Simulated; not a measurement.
**Charge state +2 of W_Ga in GaN (F-43m)**

How does the lattice of GaN (F-43m) respond to W_Ga at charge +2, and which states lie at the filling edge? The model is a cell of 54 host atoms with 1 Ga taken out and 1 W put in.

Method: plane-wave PAW DFT, r2SCAN; relaxation and single points of a defect supercell at fixed charge in a uniform background.

## Step 1: The structure

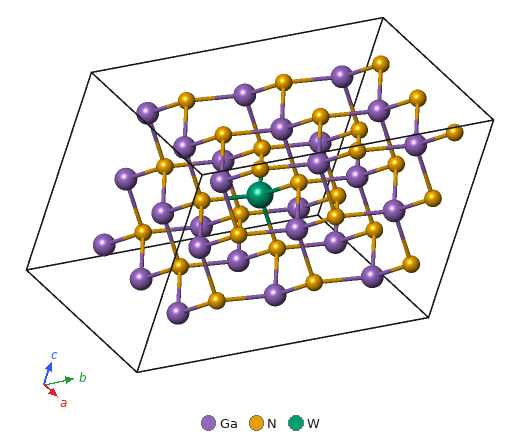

The cell as given, slightly off an axis (gallium purple, nitrogen orange, tungsten teal).

The cell holds 54 atoms: 26 Ga, 27 N and 1 W. Cell: a = 9.542 Å, b = 9.542 Å, c = 9.542 Å, α = 60.0°, β = 60.0°, γ = 60.0°. It derives from GaN (space group F-43m). Nearest the centre at fractional (0.333, 0.667, 0.667): W35 at 0.00 Å, N30 at 1.95 Å, N18 at 1.95 Å, N34 at 1.95 Å, N36 at 1.95 Å, Ga33 at 3.18 Å, Ga17 at 3.18 Å, Ga29 at 3.18 Å. The cell carries charge +2.

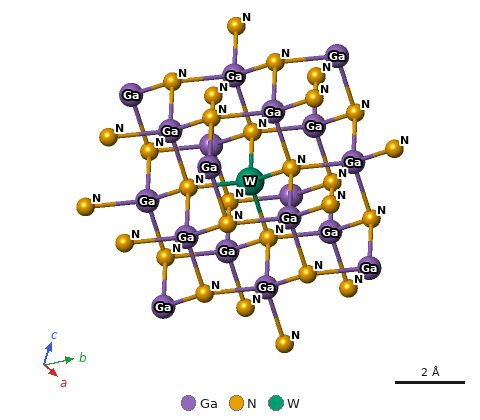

The atoms within 5 Å of the centre.

Coordinates:

```xyz
54
Lattice="0.0000 6.7473 6.7473 6.7473 0.0000 6.7473 6.7473 6.7473 0.0000" Properties=species:S:1:pos:R:3 pbc="T T T"
Ga    0.0000    0.0000    0.0000
N     1.1245    1.1245    1.1245
Ga    2.2491    2.2491    0.0000
N     3.3736    3.3736    1.1245
Ga    4.4982    4.4982    0.0000
N     5.6227    5.6227    1.1245
Ga    2.2491    0.0000    2.2491
N     3.3736    1.1245    3.3736
Ga    4.4982    2.2491    2.2491
N     5.6227    3.3736    3.3736
Ga    6.7473    4.4982    2.2491
N     7.8718    5.6227    3.3736
Ga    4.4982    0.0000    4.4982
N     5.6227    1.1245    5.6227
Ga    6.7473    2.2491    4.4982
N     7.8718    3.3736    5.6227
Ga    8.9964    4.4982    4.4982
N    10.1209    5.6227    5.6227
Ga    0.0000    2.2491    2.2491
N     1.1245    3.3736    3.3736
Ga    2.2491    4.4982    2.2491
N     3.3736    5.6227    3.3736
Ga    4.4982    6.7473    2.2491
N     5.6227    7.8718    3.3736
Ga    2.2491    2.2491    4.4982
N     3.3736    3.3736    5.6227
Ga    4.4982    4.4982    4.4982
N     5.6227    5.6227    5.6227
Ga    6.7473    6.7473    4.4982
N     7.8718    7.8718    5.6227
Ga    4.4982    2.2491    6.7473
N     5.6227    3.3736    7.8718
Ga    6.7473    4.4982    6.7473
N     7.8718    5.6227    7.8718
W     8.9964    6.7473    6.7473
N    10.1209    7.8718    7.8718
Ga    0.0000    4.4982    4.4982
N     1.1245    5.6227    5.6227
Ga    2.2491    6.7473    4.4982
N     3.3736    7.8718    5.6227
Ga    4.4982    8.9964    4.4982
N     5.6227   10.1209    5.6227
Ga    2.2491    4.4982    6.7473
N     3.3736    5.6227    7.8718
Ga    4.4982    6.7473    6.7473
N     5.6227    7.8718    7.8718
Ga    6.7473    8.9964    6.7473
N     7.8718   10.1209    7.8718
Ga    4.4982    4.4982    8.9964
N     5.6227    5.6227   10.1209
Ga    6.7473    6.7473    8.9964
N     7.8718    7.8718   10.1209
Ga    8.9964    8.9964    8.9964
N    10.1209   10.1209   10.1209
```

Screening for the image-charge correction: ε∞ = 6.00, ε0 = 10.56, computed on the host (DFPT, PBEsol, on the r2SCAN cell), and a cell off the functional's own equilibrium shifts the ionic part.

The cell's shortest repeat is 9.5 Å.

The total moment is held at 1 μB.

## Step 2: Relaxing the atoms, r2SCAN

Random displacements of about 0.05 Å break the site symmetry at the start, so that the relaxation can reach a distorted minimum if there is one. Forces are taken on a 2×2×2 shifted mesh. The cell holds 2 electrons fewer than the neutral one, with a uniform background that keeps it neutral on the whole. The electron count is odd, so at least one spin is unpaired; this run locks the moment at 1 μB.

qp2_M1.relax/input.yaml

```yaml
crystal:
  lattice:
    - [0.0, 6.74729083, 6.74729083]
    - [6.74729083, 0.0, 6.74729083]
    - [6.74729083, 6.74729083, 0.0]
  atoms:
    - { symbol: Ga, position: [0.0, 0.0, 0.0] }
    - { symbol: "N", position: [0.08333333, 0.08333333, 0.08333333] }
    - { symbol: Ga, position: [0.0, 0.0, 0.33333333] }
    - { symbol: "N", position: [0.08333333, 0.08333333, 0.41666667] }
    - { symbol: Ga, position: [0.0, 0.0, 0.66666667] }
    - { symbol: "N", position: [0.08333333, 0.08333333, 0.75] }
    - { symbol: Ga, position: [0.0, 0.33333333, 0.0] }
    - { symbol: "N", position: [0.08333333, 0.41666667, 0.08333333] }
    - { symbol: Ga, position: [0.0, 0.33333333, 0.33333333] }
    - { symbol: "N", position: [0.08333333, 0.41666667, 0.41666667] }
    - { symbol: Ga, position: [0.0, 0.33333333, 0.66666667] }
    - { symbol: "N", position: [0.08333333, 0.41666667, 0.75] }
    - { symbol: Ga, position: [0.0, 0.66666667, 0.0] }
    - { symbol: "N", position: [0.08333333, 0.75, 0.08333333] }
    - { symbol: Ga, position: [0.0, 0.66666667, 0.33333333] }
    - { symbol: "N", position: [0.08333333, 0.75, 0.41666667] }
    - { symbol: Ga, position: [0.0, 0.66666667, 0.66666667] }
    - { symbol: "N", position: [0.08333333, 0.75, 0.75] }
    - { symbol: Ga, position: [0.33333333, 0.0, 0.0] }
    - { symbol: "N", position: [0.41666667, 0.08333333, 0.08333333] }
    - { symbol: Ga, position: [0.33333333, 0.0, 0.33333333] }
    - { symbol: "N", position: [0.41666667, 0.08333333, 0.41666667] }
    - { symbol: Ga, position: [0.33333333, 0.0, 0.66666667] }
    - { symbol: "N", position: [0.41666667, 0.08333333, 0.75] }
    - { symbol: Ga, position: [0.33333333, 0.33333333, 0.0] }
    - { symbol: "N", position: [0.41666667, 0.41666667, 0.08333333] }
    - { symbol: Ga, position: [0.33333333, 0.33333333, 0.33333333] }
    - { symbol: "N", position: [0.41666667, 0.41666667, 0.41666667] }
    - { symbol: Ga, position: [0.33333333, 0.33333333, 0.66666667] }
    - { symbol: "N", position: [0.41666667, 0.41666667, 0.75] }
    - { symbol: Ga, position: [0.33333333, 0.66666667, 0.0] }
    - { symbol: "N", position: [0.41666667, 0.75, 0.08333333] }
    - { symbol: Ga, position: [0.33333333, 0.66666667, 0.33333333] }
    - { symbol: "N", position: [0.41666667, 0.75, 0.41666667] }
    - { symbol: W, position: [0.33333333, 0.66666667, 0.66666667], spin: 1.0 }
    - { symbol: "N", position: [0.41666667, 0.75, 0.75] }
    - { symbol: Ga, position: [0.66666667, 0.0, 0.0] }
    - { symbol: "N", position: [0.75, 0.08333333, 0.08333333] }
    - { symbol: Ga, position: [0.66666667, 0.0, 0.33333333] }
    - { symbol: "N", position: [0.75, 0.08333333, 0.41666667] }
    - { symbol: Ga, position: [0.66666667, 0.0, 0.66666667] }
    - { symbol: "N", position: [0.75, 0.08333333, 0.75] }
    - { symbol: Ga, position: [0.66666667, 0.33333333, 0.0] }
    - { symbol: "N", position: [0.75, 0.41666667, 0.08333333] }
    - { symbol: Ga, position: [0.66666667, 0.33333333, 0.33333333] }
    - { symbol: "N", position: [0.75, 0.41666667, 0.41666667] }
    - { symbol: Ga, position: [0.66666667, 0.33333333, 0.66666667] }
    - { symbol: "N", position: [0.75, 0.41666667, 0.75] }
    - { symbol: Ga, position: [0.66666667, 0.66666667, 0.0] }
    - { symbol: "N", position: [0.75, 0.75, 0.08333333] }
    - { symbol: Ga, position: [0.66666667, 0.66666667, 0.33333333] }
    - { symbol: "N", position: [0.75, 0.75, 0.41666667] }
    - { symbol: Ga, position: [0.66666667, 0.66666667, 0.66666667] }
    - { symbol: "N", position: [0.75, 0.75, 0.75] }
  host:
    repeats: [3, 3, 3]
    atoms:
      - { symbol: Ga, position: [0.0, 0.0, 0.0] }
      - { symbol: "N", position: [0.25, 0.25, 0.25] }
total_charge: 2
basis:
  ecutwfc: 500
  xc_grid: 2
hamiltonian:
  xc: r2scan
  pseudopotentials: { kind: paw, paw: { folder: soft_1 } }
kpoints:
  mp_grid: { grid: [2, 2, 2], shift: [0.5, 0.5, 0.5] }
magnetization:
  spin_polarized: true
  initial_magnetization: 1
  spin_locking: { lock_magnetization: hard }
scf:
  occupations: { method: fixed }
  max_iter: 100
output:
  forces: true
  charged_corrections:
    epsilon: 6.0
    static_epsilon: 10.56
    defect_position: [0.333333, 0.666667, 0.666667]
relax:
  f_tol: 0.02
  max_steps: 80
  random_displacement: { amplitude: 0.05, seed: 3655 }
checkpoint:
  write: "../qp2_M1.relax.run"
  compress: false
  write_wavefunctions: true
  write_every: 100000
```

Command:

```sh
dft run input.yaml --threads 4 --pin off --max-ram 15073MiB --backend cpu --events-out ev --progress --plain --runs-dir out
```

Numbers of over 12 decimals in the logs are rounded to 6 here.

The log of the run:

```text
[... repeated set-up lines and file paths are left out, and long positions are rounded to six places ...]
Warning: This run holds its total moment fixed (magnetization.spin_locking.lock_magnetization: hard) and mixes its density by anderson or broyden (scf.mixing.algorithm, typed or taken by auto). [...]
Engine: dft, aarch64-unknown-linux-gnu
Pseudopotentials: kind: paw
Pseudopotential: Ga, paw, valence charge 13, recommended cutoff 500 eV (meta_gga), soft_1/Ga.paw
Pseudopotential: N, paw, valence charge 5, recommended cutoff 500 eV (meta_gga), soft_1/N.paw
Pseudopotential: W, paw, valence charge 14, recommended cutoff 500 eV (meta_gga), soft_1/W.paw
Functional definition: r2SCAN
  parameter k0 = 0.174
  parameter k1 = 0.065
  parameter a1 = 4.9479
  exchange = r2scan_x(k0 = k0, k1 = k1, a1 = a1)
  correlation = r2scan_c
Crystal: 54 atoms, lattice volume = 614.353 Å³
Basis set: ecut = 500 eV, 15593 PW (Γ), exchange–correlation on 144×144×144 points (8 copies of the dense FFT grid, shifted against one another)
Bands: 297, of which v1, the nominal top of the filled ones, is band 243 counted from 1 (242 counted from 0)
Symmetry: 1 space group operations
k-points: 4 of 8 (time reversal used)
Non-local potential: Ga, projectors of the file, l = 0: 2, l = 1: 2, l = 2: 3, l = 3: 1
Non-local potential: N, projectors of the file, l = 0: 2, l = 1: 2, l = 2: 1
Non-local potential: W, projectors of the file, l = 0: 3, l = 1: 2, l = 2: 2, l = 3: 1
PAW form: soft (Blöchl's): semilocal exchange-correlation on the pseudo side does not see the compensation charge
PAW frozen core: Ga, regenerated for the run's functional (the file was generated under x = pbe(κ = 0.804, μ = 0.219515), c = pbe(β = 0.066725))
PAW frozen core: N, regenerated for the run's functional (the file was generated under x = pbe(κ = 0.804, μ = 0.219515), c = pbe(β = 0.066725))
PAW frozen core: W, regenerated for the run's functional (the file was generated under x = pbe(κ = 0.804, μ = 0.219515), c = pbe(β = 0.066725))
PAW one-centre angular grid: Ga, 590 points (default); XC on 160 Gauss nodes
PAW one-centre angular grid: N, 302 points (default); XC on 160 Gauss nodes
PAW one-centre angular grid: W, 590 points (default); XC on 160 Gauss nodes
Initial density: superposition of atomic densities (chi_scale 0.1, normalization cell, long waves kept (reshape's long-wave potential 0.30 eV rms))
Starting moments: Σ|m| = 1 μB on 1 of 54 sites
Initial wavefunctions: pseudopotential atomic-orbital guess
Functional: x = r2scan, c = r2scan; τ floored in thin density (d = 2e-4 eV/Å³)
SCF iter   1: F=—  HF=-119413.847983 eV  |F-HF|=—  |Δ(HF+E_count)|=         —  Δρ=7.02e-2 (↑7.02e-2 ↓6.65e-2)  dr2=1.17e2  dr2_τ=2.31e0  dr2_m=3.65e-1  M=1.000 μB ∫|m|=1.109 μB  β_m=1.20  ethr=3.10e-3  ⟨swp⟩=4.2  Hψ=6291  notcnv=0  defer=404
preconditioner: auto → Resta (q_TF=auto, 2.623 Å⁻¹)  ε∞=4.3  [insulator: Δε(μ)=0.595 eV  Ē_g=18.056 eV  n_scr=168 (ndim 8)  ℏωp=32.7 eV  f_vac=0.000  ε∞_Penn≈4.3]
spin=Collinear: Resta preconditioning applied to the charge; magnetization (m = ρ↑ − ρ↓) channel mixes plain (no charge-response kernel on spin).
SCF iter   2: F=—  HF=-119392.589431 eV  |F-HF|=—  |Δ(HF+E_count)|=    2.13e1  Δρ=4.18e-2 (↑4.07e-2 ↓4.18e-2)  dr2=3.32e1  dr2_τ=2.62e-1  dr2_m=1.22e-1  M=1.000 μB ∫|m|=1.107 μB  β_m=1.20  ethr=3.10e-3  ⟨swp⟩=3.0  Hψ=4574  notcnv=0  defer=419  κ⁻¹=1.0e0(r=1)
SCF iter   3: F=—  HF=-119389.059265 eV  |F-HF|=—  |Δ(HF+E_count)|=    3.53e0  Δρ=2.03e-2 (↑2.03e-2 ↓2.03e-2)  dr2=6.09e0  dr2_τ=2.82e-2  dr2_m=3.04e-2  M=1.000 μB ∫|m|=1.200 μB  β_m=1.20  ethr=3.10e-3  ⟨swp⟩=2.9  Hψ=4362  notcnv=0  defer=415  κ⁻¹=6.9e-2(r=2)
SCF iter   4: F=—  HF=-119388.562241 eV  |F-HF|=—  |Δ(HF+E_count)|=   4.97e-1  Δρ=1.22e-2 (↑1.22e-2 ↓1.17e-2)  dr2=2.17e0  dr2_τ=1.99e-2  dr2_m=1.44e-2  M=1.000 μB ∫|m|=1.181 μB  β_m=1.20  ethr=1.26e-3  ⟨swp⟩=2.0  Hψ=2532  notcnv=0  defer=420  κ⁻¹=1.7e-2(r=3)
SCF iter   5: F=—  HF=-119388.296497 eV  |F-HF|=—  |Δ(HF+E_count)|=   2.66e-1  Δρ=4.86e-3 (↑3.93e-3 ↓4.86e-3)  dr2=2.89e-1  dr2_τ=5.32e-3  dr2_m=1.84e-2  M=1.000 μB ∫|m|=1.144 μB  β_m=1.20  ethr=4.47e-4  ⟨swp⟩=3.0  Hψ=4266  notcnv=0  defer=417  κ⁻¹=3.8e-3(r=4)
SCF iter   6: F=—  HF=-119388.383415 eV  |F-HF|=—  |Δ(HF+E_count)|=   8.69e-2  Δρ=2.59e-3 (↑2.59e-3 ↓2.50e-3)  dr2=8.63e-2  dr2_τ=7.82e-4  dr2_m=1.02e-3  M=1.000 μB ∫|m|=1.130 μB  β_m=1.20  ethr=5.95e-5  ⟨swp⟩=3.0  Hψ=3951  notcnv=0  defer=420  κ⁻¹=1.5e-3(r=5)
SCF iter   7: F=—  HF=-119388.421418 eV  |F-HF|=—  |Δ(HF+E_count)|=   3.80e-2  Δρ=1.95e-3 (↑1.95e-3 ↓1.70e-3)  dr2=3.57e-2  dr2_τ=3.18e-4  dr2_m=8.66e-4  M=1.000 μB ∫|m|=1.147 μB  β_m=1.20  ethr=1.78e-5  ⟨swp⟩=3.0  Hψ=4248  notcnv=0  defer=420  κ⁻¹=1.2e-4(r=6)
SCF iter   8: F=—  HF=-119388.437251 eV  |F-HF|=—  |Δ(HF+E_count)|=   1.58e-2  Δρ=1.43e-3 (↑1.43e-3 ↓1.01e-3)  dr2=1.77e-2  dr2_τ=1.57e-4  dr2_m=5.87e-4  M=1.000 μB ∫|m|=1.149 μB  β_m=1.20  ethr=7.35e-6  ⟨swp⟩=3.0  Hψ=3954  notcnv=0  defer=420  κ⁻¹=3.3e-5(r=7)
SCF iter   9: F=—  HF=-119388.437405 eV  |F-HF|=—  |Δ(HF+E_count)|=   1.53e-4  Δρ=1.08e-3 (↑1.08e-3 ↓7.85e-4)  dr2=1.11e-2  dr2_τ=6.55e-5  dr2_m=2.35e-4  M=1.000 μB ∫|m|=1.142 μB  β_m=1.20  ethr=3.65e-6  ⟨swp⟩=2.8  Hψ=3949  notcnv=0  defer=420  κ⁻¹=1.5e-5(r=8)
[...]
relax step  13: F+E_penalty+E_count = -119390.29913830 eV  Δ(F+E_penalty+E_count) = -1.213e-4 eV  max|allowed force component| = 1.307e-2 eV/Å  Δτ_max = 0.0058 Å  (11 SCF iters, accepted)
NSCF: frozen V_eff on 4 k-points
the band table was solved once a step of the walk had ended and its energy, with any forces and stress, was formed, with the checks that follow a solve (9341 applications of the Hamiltonian). They found nothing against the state; [...]
iter 1 solved again at ethr=1.12e-12 eV; its pass at ethr=3.10e-3 eV (dr2=5.43e-9 eV) is discarded
SCF iter   1: F=—  HF=-119390.299138 eV  |F-HF|=—  |Δ(HF+E_count)|=         —  Δρ=7.10e-7 (↑7.10e-7 ↓6.89e-7)  dr2=5.45e-9  dr2_τ=7.48e-11  dr2_m=2.27e-10  M=1.000 μB ∫|m|=1.129 μB  β_m=1.20  ethr=1.12e-12  ⟨swp⟩=2.0  Hψ=8497  notcnv=0
SCF iter   2: F=-119390.299138 eV  HF=-119390.299138 eV  |F-HF|=8.47e-9  |Δ(HF+E_count)|=   8.79e-9  Δρ=6.39e-7 (↑6.39e-7 ↓5.27e-7)  dr2=4.27e-9  dr2_τ=4.64e-11  dr2_m=1.56e-10  M=1.000 μB ∫|m|=1.129 μB  ethr=1.12e-12  ⟨swp⟩=2.1  Hψ=4350  notcnv=0
SCF 14 converged in 2 iterations: F = -119390.299138 eV  dr2 = 4.27e-9
NSCF: frozen V_eff on 4 k-points
the band table was solved once a step of the walk had ended and its energy, with any forces and stress, was formed, with the checks that follow a solve (7113 applications of the Hamiltonian). They found nothing against the state; [...]
SCF converged after 2 iterations
Stability not checked: this state was not tested for a lower state beside it, because the mixer in use, unlike msr1, does not test its closes by its own steps (another_mixer; see scf.mixing.algorithm and scf.lower_state_search)
Magnetization: 1.0000 μB (243.0000 up, 242.0000 down)
Absolute magnetization: 1.1287 μB (∫|ρ↑−ρ↓|, with the PAW one-centre terms)
Spin contamination: 0.0049 ħ² per cell (⟨S²⟩ above its minimum at these occupations)
Per-site moments (μB) at R_I (Å): [(-3.6655864618415853e-6, 0.800746), (-4.278027605563994e-5, 0.798109), (-1.0374812063839151e-5, 0.800500), [... 51 left out ...]
Free energy (F): -119390.299138 eV
Harris-Foulkes:  -119390.299138 eV  (|F-HF|=8.47e-9)
Internal energy: -119390.299138 eV  (E = F + TS)
E sigma→0 (E₀):  -119390.299138 eV
Fermi energy:    11.530346 (↑ 11.530346, ↓ 9.603696) eV
--- Per-component energies (eV) ---
  E_band       = -531.128960
  E_kinetic    = 6778.546118
  E_local      = -37611.832338  (includes V_loc(G=0)·N_el)
  E_nonlocal   = -1370.217405
  E_hartree    = 23674.719625
  E_xc         = -3301.252941
  E_vxc        = -3947.190600  (∫ρ·V_xc dr)
  E_paw        = -64412.721542  (= ΣΔE_a)
  E_vpaw       = -11944.483040  (= ΣTr[D̂ρ^β])
  E_aug_tail   = 0.000538  (compensation charges beyond the density's cutoff)
  E_vtau       = 214.608130  (kinetic-family band-sum trace: ∫τ·v_τ [+ j·A + Jᵃ·Aᵃ] dr)
  E_ewald      = -43129.175091
  E_core_change = -18.366102  (= ΣΔE_core)
  E_smearing   = -0.000000  (= −TS)
  E_closure    = -0.000000  (closes the sum)
  E_deformation_potential = 36.761374  (in the stress; not in F)
  Σ components = -119390.299138   (vs F -119390.299138, Δ=0.00e0)
--- Forces (eV/Å), atoms counted from 1 ---
  atom   1  Ga    -0.00036367     0.00008103    -0.00090954
  atom   2  N     -0.00349339     0.00071040     0.00003773
  [... 14 atoms left out ...]
  atom  17  Ga     0.01304171    -0.00749378    -0.00759952
  atom  18  N      0.00322244    -0.00641299    -0.00504016
  [... 6 atoms left out ...]
  atom  25  Ga    -0.00457371     0.00263385    -0.00425777
  [... 3 atoms left out ...]
  atom  29  Ga     0.00012160    -0.00154082    -0.00569435
  atom  30  N      0.00176658     0.00436619    -0.01089997
  [... 2 atoms left out ...]
  atom  33  Ga     0.00517268     0.00035572    -0.00095654
  atom  34  N     -0.00361544    -0.00123682     0.00445707
  atom  35  W     -0.00217815    -0.00013600    -0.00375115
  atom  36  N      0.00275626     0.00801742     0.00972495
  [... 10 atoms left out ...]
  atom  47  Ga     0.00403990     0.00442994    -0.00178903
  [... 7 atoms left out ...]
  max |Σ_I F_I| component: 3.62e-3 eV/Å
--- Charged-cell corrections in eV (Makov–Payne, q = +2.000 e, ε = 10.560) ---
  F (periodic)     = -119390.299138  (uncorrected; the corrections below are reported, never added to it)
  E_corr1          = +0.926584  (monopole, q²α_M/2εL)
  F Makov-Payne    = -119389.372554  (F + E_corr1; no measured alignment; for a localised charge, not one spread in a band: unchecked)
  no potential alignment in this run, which stands beside a crystal: run the host's input off dft write-host-input, and read the two finished runs by dft place-levels (neither reads a slab, a wire or a sheet, whose cell leaves a vacuum)
--- Band table (eV; the first three rows and the last of 8) ---
  k-point 0 ↑: bands = ["-66.2209", "-30.0889", "-30.0879", "-29.8927", [... 289 left out ...] "18.9234", "18.9332", "19.1960", "19.2882"]
  k-point 1 ↑: bands = ["-66.2209", "-30.0889", "-30.0879", "-29.8927", [... 289 left out ...] "18.7432", "18.7634", "19.1257", "19.2073"]
  [... further k-points left out ...]
--- Relaxed structure (13 steps of the walk, 9 accepted, 0 SCFs on fresh bases) ---
  F+E_penalty+E_count = -119390.29913830 eV   max|allowed force component| = 1.307e-2 eV/Å
  atoms:
    - { symbol: Ga, position: [-0.001481, 0.001350, 0.000732] }
    - { symbol: N, position: [0.082662, 0.083886, 0.083215] }
    [... 14 atoms left out ...]
    - { symbol: Ga, position: [-0.003318, 0.663364, 0.662777] }
    - { symbol: N, position: [0.085440, 0.746813, 0.746248] }
    [... 6 atoms left out ...]
    - { symbol: Ga, position: [0.328860, 0.331201, 0.010143] }
    [... 3 atoms left out ...]
    - { symbol: Ga, position: [0.330794, 0.330587, 0.665028] }
    - { symbol: N, position: [0.412330, 0.419975, 0.754349] }
    [... 2 atoms left out ...]
    - { symbol: Ga, position: [0.330832, 0.665764, 0.329808] }
    - { symbol: N, position: [0.412266, 0.755148, 0.419252] }
    - { symbol: W, position: [0.332694, 0.667307, 0.666588] }
    - { symbol: N, position: [0.420384, 0.746976, 0.746312] }
    [... 10 atoms left out ...]
    - { symbol: Ga, position: [0.672712, 0.330465, 0.665024] }
    [... 7 atoms left out ...]
```

Wall time 43 min (4 threads of Arm Neoverse V2, shared host); peak memory 6.2 GiB.

(Continued in part 2 of 2.)

[Logs are printed without paths, hosts, clocks, repeated set-up lines and the standing remarks that a program may print on its own settings, such as how far it seeks lower states.]

[Hosts, paths, dates, database ids (printed as entryN), source tags and the programs' standing remarks are cut or masked in the printed files.]

[A defect's name tells the site on which it was built; relaxed atoms can leave that site.]

[For some hosts the program warned that the k-mesh of the response run may be too coarse for force constants and the static dielectric constant; such warnings are not shown here.]
